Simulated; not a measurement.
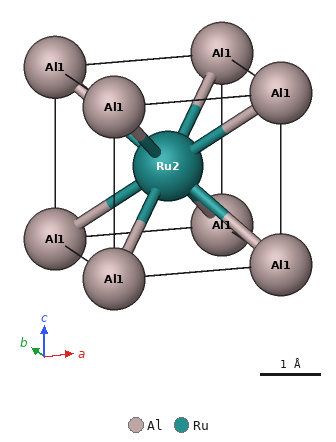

The structure as given in the input (ball-and-stick view of the cell of the calculation, seen slightly off an axis; atoms are numbered from 1 in the order of the input). An atom can appear more than once, as a periodic image. Near neighbours in the periodic cell (some may lie outside the picture): Al has 8 Ru at 2.59 Å; Ru has 8 Al at 2.59 Å.

# Single-point calculation of AlRu

The run: single-point calculation of AlRu (Pm-3m, 2 atoms in the cell). Method and program: DFT, PBEsol, paw_fr, spin-orbit coupling.

The structure derives from an entry of the Crystallography Open Database. Figures and captions count atoms from 1; the log counts them from 0 in places.

**The program's output**
```
Warning: scf.convergence.dr2_threshold = 1e-5 eV is looser than this run's default, which is 1e-7 eV or tighter. The error in the forces grows as the threshold's square root, so leave the key out unless less accurate forces are enough
Warning: output.stress: scf.convergence.dr2_threshold = 1e-5 eV is looser than the 2e-10 eV advised for a printed stress (1e-10 eV for each atom of the cell: 2). What an SCF threshold leaves in a stress goes as its square root, and in the free energy as the threshold itself, and one threshold admits the most on a small cell: of the crystals measured, under no hybrid functional and no lock of the moments, on runs that ended without the residual-converged pass, on stresses that held no estimate of that error, the worst erred by over 100 MPa in a component at 1e-7 eV an atom and by under 5 at 1e-10. Set scf.convergence.dr2_threshold to 2e-10 eV or tighter. The threshold is an SCF's pass mark: one that does not reach it within its budget of iterations ends unconverged, or closes short of it on a stop that the run arms, and scf.convergence.dr2_threshold's page says what that costs each kind of run
Engine: dft, aarch64-unknown-linux-gnu
Pseudopotentials: kind: paw_fr
Pseudopotential: Al, paw_fr, valence charge 3, recommended cutoff 420 eV (normal), Al.paw#standard-fr
Pseudopotential: Ru, paw_fr, valence charge 16, recommended cutoff 420 eV (normal), Ru.paw#standard-fr
Functional definition: PBEsol
  exchange = pbesol_x
  correlation = pbesol_c
non-collinear run that drives no moment, with spin-orbit: no starting moment large enough to seed its density (crystal.atoms[].spin), no starting occupations that ask for one, no magnetisation constraint and no magnetic field, so the semilocal B_xc is pinned to zero
Crystal: 2 atoms, lattice volume = 26.774 Å³
Basis set: ecut = 420 eV, 485 PW (Γ), exchange–correlation on 40×40×40 points (8 copies of the dense FFT grid, shifted against one another)
Bands: 28, of which v1, the nominal top of the filled ones, is band 19 counted from 1 (18 counted from 0)
Symmetry: 48 space group operations + 48 with time reversal
Magnetic group: BNS 221.93 (UNI 1595), of the structure as read, at distance tolerance 3.0e-5 Å
k-points: 84 of 1728
Projection manifold: j_resolved (fully-relativistic pseudo-atomic orbitals)
Non-local potential: Al, projectors of the file, l = 0: 2, l = 1: 4, l = 2: 2
Non-local potential: Ru, projectors of the file, l = 0: 3, l = 1: 4, l = 2: 4, l = 3: 2
PAW form: soft (Blöchl's): semilocal exchange-correlation on the pseudo side does not see the compensation charge
PAW frozen core: Al, regenerated for the run's functional, and the local potential with it (the file was generated under x = pbe(κ = 0.804, μ = 0.2195149727645171), c = pbe(β = 0.06672455060314922))
PAW frozen core: Ru, regenerated for the run's functional, and the local potential with it (the file was generated under x = pbe(κ = 0.804, μ = 0.2195149727645171), c = pbe(β = 0.06672455060314922))
PAW one-centre angular grid: Al, 110 points (default); XC on 64 Gauss nodes
PAW one-centre angular grid: Ru, 590 points (default); XC on 64 Gauss nodes
Initial density: superposition of atomic densities (chi_scale 0.1, normalization cell, long waves kept (reshape's long-wave potential 0.00 eV rms))
Initial wavefunctions: pseudopotential atomic-orbital guess
Functional: x = pbesol(κ = 0.804, μ = 0.12345679012345678), c = pbesol(β = 0.046)
SCF iter   1: F=—  HF=-6344.898395 eV  |F-HF|=—  |Δ(HF+E_count)|=         —  Δρ=1.18e-1  dr2=4.39e0  dr2_m=0.00e0 (ungated)  ethr=3.10e-3  |M|=0.00e0 ∫|m|=0.00e0 μB  |m|>n=0.0e0 m-floor=0.0e0 τ_xc=0.0e0  β_m=0.30  ⟨swp⟩=6.5  Hψ=6990  notcnv=0  defer=14
preconditioner: auto → none  [metal: Δε(μ)=0.006 eV  Ē_g=8.778 eV  σ=0.050 eV  W_gap=0.07  n_scr=6 (ndim 8)  ℏωp=23.8 eV  f_vac=0.000  D(μ)=1.53/eV (n_scr^D=18)  sad-step TF]
SCF iter   2: F=—  HF=-6344.103845 eV  |F-HF|=—  |Δ(HF+E_count)|=   7.95e-1  Δρ=6.03e-2  dr2=1.02e0  dr2_m=0.00e0 (ungated)  ethr=3.10e-3  |M|=0.00e0 ∫|m|=0.00e0 μB  |m|>n=0.0e0 m-floor=0.0e0 τ_xc=0.0e0  β_m=0.44  ⟨swp⟩=2.7  Hψ=2315  notcnv=0  defer=300
SCF iter   3: F=—  HF=-6343.852814 eV  |F-HF|=—  |Δ(HF+E_count)|=   2.51e-1  Δρ=1.43e-2  dr2=2.49e-2  dr2_m=0.00e0 (ungated)  ethr=3.10e-3  |M|=0.00e0 ∫|m|=0.00e0 μB  |m|>n=0.0e0 m-floor=0.0e0 τ_xc=0.0e0  β_m=0.67  ⟨swp⟩=2.1  Hψ=1678  notcnv=0  defer=300
SCF iter   4: F=—  HF=-6343.851762 eV  |F-HF|=—  |Δ(HF+E_count)|=   1.05e-3  Δρ=1.25e-3  dr2=3.95e-4  dr2_m=0.00e0 (ungated)  ethr=1.31e-4  |M|=0.00e0 ∫|m|=0.00e0 μB  |m|>n=0.0e0 m-floor=0.0e0 τ_xc=0.0e0  β_m=0.67  ⟨swp⟩=3.0  Hψ=2109  notcnv=0  defer=292
SCF iter   5: F=—  HF=-6343.851702 eV  |F-HF|=—  |Δ(HF+E_count)|=   5.99e-5  Δρ=2.58e-4  dr2=1.97e-5  dr2_m=0.00e0 (ungated)  ethr=2.08e-6  |M|=0.00e0 ∫|m|=0.00e0 μB  |m|>n=0.0e0 m-floor=0.0e0 τ_xc=0.0e0  β_m=0.78  ⟨swp⟩=2.4  Hψ=1636  notcnv=0  defer=292
SCF iter   6: F=-6343.851704 eV  HF=-6343.851705 eV  |F-HF|=1.03e-6  |Δ(HF+E_count)|=   2.55e-6  Δρ=6.20e-5  dr2=1.44e-6  dr2_m=0.00e0 (ungated)  ethr=5.26e-8  |M|=0.00e0 ∫|m|=0.00e0 μB  |m|>n=0.0e0 m-floor=0.0e0 τ_xc=0.0e0  ⟨swp⟩=13.1  Hψ=10118  notcnv=0
SCF 1 converged in 6 iterations: F = -6343.851704 eV  dr2 = 1.44e-6
  Residual-converged pass: ⟨swp⟩=3.0  Hψ=2832  notcnv=0  max |occ|·‖R‖ = 7.1e-9 eV (tolerance 1.0e-8 eV)  dr2=1.44e-6  dr2_m=0.00e0 (ungated)  dr2_onsite=2.29e-7  max |Δocc| = 2.7e-10
  greatest PAW one-centre occupation: 0.999 electrons in one spin orbital (limit 2), on the Ru atom at site 1 (counted from 0), in its partial waves of l = 0
```

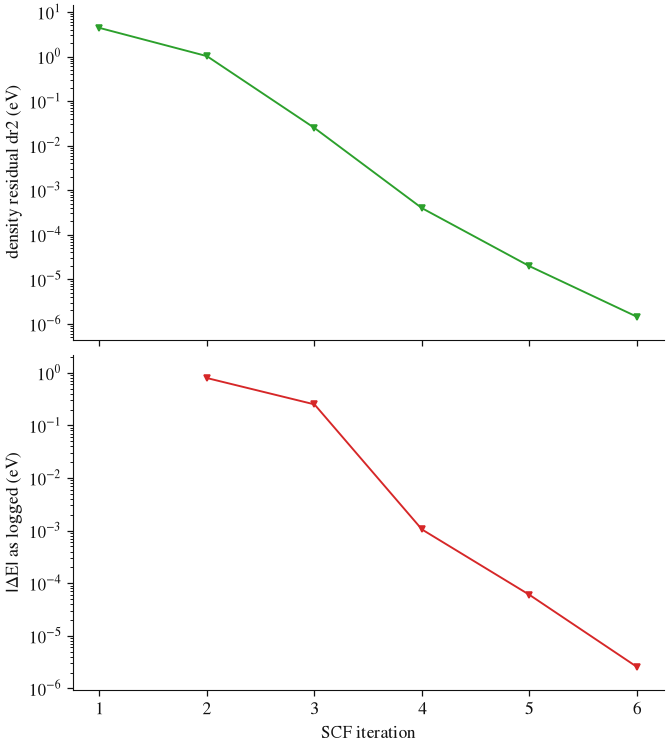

Convergence of the self-consistent field: density residual dr2 and size of the energy change against the SCF iteration. The residual falls at every step.

```
SCF converged after 6 iterations
Magnetization: |M| = 0.0000 μB,  M = (+0.0000, +0.0000, +0.0000) μB
Absolute magnetization: 0.0000 μB (∫|m|)
  site 0: m = (+0.0000, +0.0000, +0.0000) μB, |m| = 0.0000 μB  (R = 1.07 Å)
  site 1: m = (+0.0000, +0.0000, +0.0000) μB, |m| = 0.0000 μB  (R = 1.07 Å)
Free energy (F): -6343.851704 eV
Harris-Foulkes:  -6343.851705 eV  (|F-HF|=1.03e-6)
Internal energy: -6343.849289 eV  (E = F + TS)
E sigma→0 (E₀):  -6343.850496 eV
Entropy (-TS):   -0.002415 eV (-1.207 meV/atom)
Fermi energy:    15.991237 eV
--- Per-component energies (eV) ---
  E_band       = -122.216714
  E_kinetic    = 542.817124
  E_local      = -1798.791819  (includes V_loc(G=0)·N_el)
  E_nonlocal   = 356.223294
  E_hartree    = 637.696715
  E_xc         = -230.624078
  E_vxc        = -270.118257  (∫ρ·V_xc dr)
  E_paw        = -3856.619588  (= ΣΔE_a)
  E_vpaw       = -227.680817  (= ΣTr[D̂ρ^β])
  E_aug_tail   = -0.000193  (compensation charges beyond the density's cutoff)
  E_ewald      = -1994.824631
  E_core_change = 0.273888  (= ΣΔE_core)
  E_smearing   = -0.002415  (= −TS)
  E_closure    = 0.000000  (closes the sum)
  Σ components = -6343.851704   (vs F -6343.851704, Δ=0.00e0)
--- Forces (eV/Å), atoms counted from 1 ---
  atom   1  Al    -0.00000000     0.00000000     0.00000000
  atom   2  Ru     0.00000000     0.00000000    -0.00000000
  max |Σ_I F_I| component: 2.10e-30 eV/Å
--- Stress (GPa, compression-positive) ---
       -3.361603      -0.000000       0.000000
        0.000000      -3.361603       0.000000
        0.000000      -0.000000      -3.361603
  P = ⅓ Tr σ = -3.3616 GPa (-33.616 kbar)
--- Band table (eV; the first three rows and the last of 84) ---
  k-point 0: bands = ["-55.7164", "-55.7164", "-28.0497", "-28.0497", "-24.6350", "-24.6350", "-24.6350", "-24.6350", "6.3202", "6.3202", "12.3959", "12.3959", "12.3959", "12.3959", "16.1103", "16.1103", "16.1103", "16.1103", "16.3274", "16.3274", "21.8568", "21.8568", "22.1493", "22.1493", "22.1493", "22.1493", "26.9488", "26.9488"]
  k-point 1: bands = ["-55.7154", "-55.7154", "-28.0530", "-28.0530", "-24.6450", "-24.6450", "-24.6336", "-24.6336", "6.4532", "6.4532", "12.4420", "12.4420", "12.4425", "12.4425", "15.9450", "15.9450", "16.0282", "16.0282", "16.2583", "16.2583", "21.4035", "21.4035", "22.2371", "22.2371", "22.4167", "22.4167", "26.6490", "26.6490"]
  k-point 2: bands = ["-55.7125", "-55.7125", "-28.0620", "-28.0620", "-24.6721", "-24.6721", "-24.6301", "-24.6301", "6.8442", "6.8442", "12.5284", "12.5284", "12.5739", "12.5739", "15.5448", "15.5448", "15.6655", "15.6655", "16.2610", "16.2610", "20.1880", "20.1880", "22.9256", "22.9256", "23.1223", "23.1223", "25.9017", "25.9017"]
  k-point 83: bands = ["-55.6699", "-55.6699", "-28.1841", "-28.1841", "-24.8106", "-24.8106", "-24.8106", "-24.8106", "11.3305", "11.3305", "11.3305", "11.3305", "11.4169", "11.4169", "17.6142", "17.6142", "17.6142", "17.6142", "18.5872", "18.5872", "19.7235", "19.7235", "20.2636", "20.2636", "20.2636", "20.2636", "24.5128", "24.5128"]
```

**File rho_z.tsv**
```
# z_ang	rho[e/angstrom^3]	m_x[e/angstrom^3]	m_y[e/angstrom^3]	m_z[e/angstrom^3]	m_norm[e/angstrom^3]
# format = dft-planar-average/11
# lattice	2.991598717	0.000000000	0.000000000
# lattice	0.000000000	2.991598717	0.000000000
# lattice	0.000000000	0.000000000	2.991598717
# sites	2
# site	13	0.000000000	0.000000000	0.000000000
# site	44	1.495799359	1.495799359	1.495799359
0.000000	2.133875e-1	0.000000e0	0.000000e0	0.000000e0	0.000000e0
0.149580	2.193204e-1	0.000000e0	0.000000e0	0.000000e0	0.000000e0
0.299160	2.380092e-1	0.000000e0	0.000000e0	0.000000e0	0.000000e0
0.448740	2.750413e-1	0.000000e0	0.000000e0	0.000000e0	0.000000e0
0.598320	3.430293e-1	0.000000e0	0.000000e0	0.000000e0	0.000000e0
0.747900	4.775598e-1	0.000000e0	0.000000e0	0.000000e0	0.000000e0
0.897480	7.146145e-1	0.000000e0	0.000000e0	0.000000e0	0.000000e0
1.047060	1.033567e0	0.000000e0	0.000000e0	0.000000e0	0.000000e0
1.196639	1.343012e0	0.000000e0	0.000000e0	0.000000e0	0.000000e0
1.346219	1.542757e0	0.000000e0	0.000000e0	0.000000e0	0.000000e0
1.495799	1.605772e0	0.000000e0	0.000000e0	0.000000e0	0.000000e0
1.645379	1.542757e0	0.000000e0	0.000000e0	0.000000e0	0.000000e0
1.794959	1.343012e0	0.000000e0	0.000000e0	0.000000e0	0.000000e0
1.944539	1.033567e0	0.000000e0	0.000000e0	0.000000e0	0.000000e0
2.094119	7.146145e-1	0.000000e0	0.000000e0	0.000000e0	0.000000e0
2.243699	4.775598e-1	0.000000e0	0.000000e0	0.000000e0	0.000000e0
2.393279	3.430293e-1	0.000000e0	0.000000e0	0.000000e0	0.000000e0
2.542859	2.750413e-1	0.000000e0	0.000000e0	0.000000e0	0.000000e0
2.692439	2.380092e-1	0.000000e0	0.000000e0	0.000000e0	0.000000e0
2.842019	2.193204e-1	0.000000e0	0.000000e0	0.000000e0	0.000000e0
```

**File v_z.tsv**
```
# z_ang	v_es[eV]	v_tot[eV]	b_x[eV]	b_y[eV]	b_z[eV]
# format = dft-planar-average/11
# xc	pbesol
# density_cutoff_ev	1680
# datasets	Al=:simpson_from_first_knot:soft:shift=-732530	Ru=:simpson_from_first_knot:soft:shift=-790480
# lattice	2.991598717	0.000000000	0.000000000
# lattice	0.000000000	2.991598717	0.000000000
# lattice	0.000000000	0.000000000	2.991598717
# sites	2
# site	13	0.000000000	0.000000000	0.000000000
# site	44	1.495799359	1.495799359	1.495799359
0.000000	1.146457e1	1.300422e-1	0.000000e0	0.000000e0	0.000000e0
0.149580	1.137267e1	6.658563e-2	0.000000e0	0.000000e0	0.000000e0
0.299160	1.110913e1	-1.200541e-1	0.000000e0	0.000000e0	0.000000e0
0.448740	1.075302e1	-4.087107e-1	0.000000e0	0.000000e0	0.000000e0
0.598320	1.024335e1	-1.097357e0	0.000000e0	0.000000e0	0.000000e0
0.747900	9.013379e0	-2.952483e0	0.000000e0	0.000000e0	0.000000e0
0.897480	6.654443e0	-6.124430e0	0.000000e0	0.000000e0	0.000000e0
1.047060	3.429389e0	-1.008959e1	0.000000e0	0.000000e0	0.000000e0
1.196639	1.519762e-1	-1.393726e1	0.000000e0	0.000000e0	0.000000e0
1.346219	-2.267112e0	-1.667455e1	0.000000e0	0.000000e0	0.000000e0
1.495799	-3.164959e0	-1.767463e1	0.000000e0	0.000000e0	0.000000e0
1.645379	-2.267112e0	-1.667455e1	0.000000e0	0.000000e0	0.000000e0
1.794959	1.519762e-1	-1.393726e1	0.000000e0	0.000000e0	0.000000e0
1.944539	3.429389e0	-1.008959e1	0.000000e0	0.000000e0	0.000000e0
2.094119	6.654443e0	-6.124430e0	0.000000e0	0.000000e0	0.000000e0
2.243699	9.013379e0	-2.952483e0	0.000000e0	0.000000e0	0.000000e0
2.393279	1.024335e1	-1.097357e0	0.000000e0	0.000000e0	0.000000e0
2.542859	1.075302e1	-4.087107e-1	0.000000e0	0.000000e0	0.000000e0
2.692439	1.110913e1	-1.200541e-1	0.000000e0	0.000000e0	0.000000e0
2.842019	1.137267e1	6.658563e-2	0.000000e0	0.000000e0	0.000000e0
```

The run was set up as follows.

**Input**
```yaml
crystal:
  lattice:
    - [2.991598717, 0.0, 0.0]
    - [0.0, 2.991598717, 0.0]
    - [0.0, 0.0, 2.991598717]
  atoms:
    - { symbol: Al, position: [0.0, 0.0, 0.0] }
    - { symbol: Ru, position: [0.5, 0.5, 0.5] }
basis:
  ecutwfc: 420
  ecutrho_ratio: 4
kpoints:
  mp_grid: { grid: [12, 12, 12] }
hamiltonian:
  xc: pbesol
  pseudopotentials: { kind: paw_fr }
scf:
  occupations: { method: gaussian, width: 0.05 }
  convergence: { dr2_threshold: 1.0e-05 }
output:
  forces: true
  stress: true
  write_density: true
  write_potential: true
  elf: true
  volumetric_format: npy
magnetization:
  noncollinear: true
  spin_orbit: true
```

Launch command:
```bash
dft run input.yaml --threads 4 --pin off --max-ram 9216MiB --backend cpu --events-out ev --progress --plain --runs-dir out
```

**Summary**

- outcome: converged
- space group (tolerance 0.01 Å): Pm-3m (221)
- electrons treated: 19
- free energy: −6343.8517 eV
- Fermi energy: 15.991 eV
- net moment of the cell: 0.00 μB
- integrated absolute moment: 0.00 μB
- pressure: −3.36 GPa
- largest force (length of the vector): under 0.001 eV/Å
- hardware: 4 threads of Arm Neoverse V1, 24 GiB of memory available, shared host
- wall time: 4.4 s (CPU time 16 s)
- peak memory: 0.46 GiB

**Notes**

Settings chosen away from the usual ones: scf.convergence.dr2_threshold = 1e-05, hamiltonian.pseudopotentials = {"kind": "paw_fr"}, magnetization = {"noncollinear": true, "spin_orbit": true}. These settings are looser than, or depart from, a standard set-up, so the numbers are not reference values for this system. Warnings of the run: the SCF threshold is loose for the printed forces; the SCF threshold is looser than advised for the printed stress.
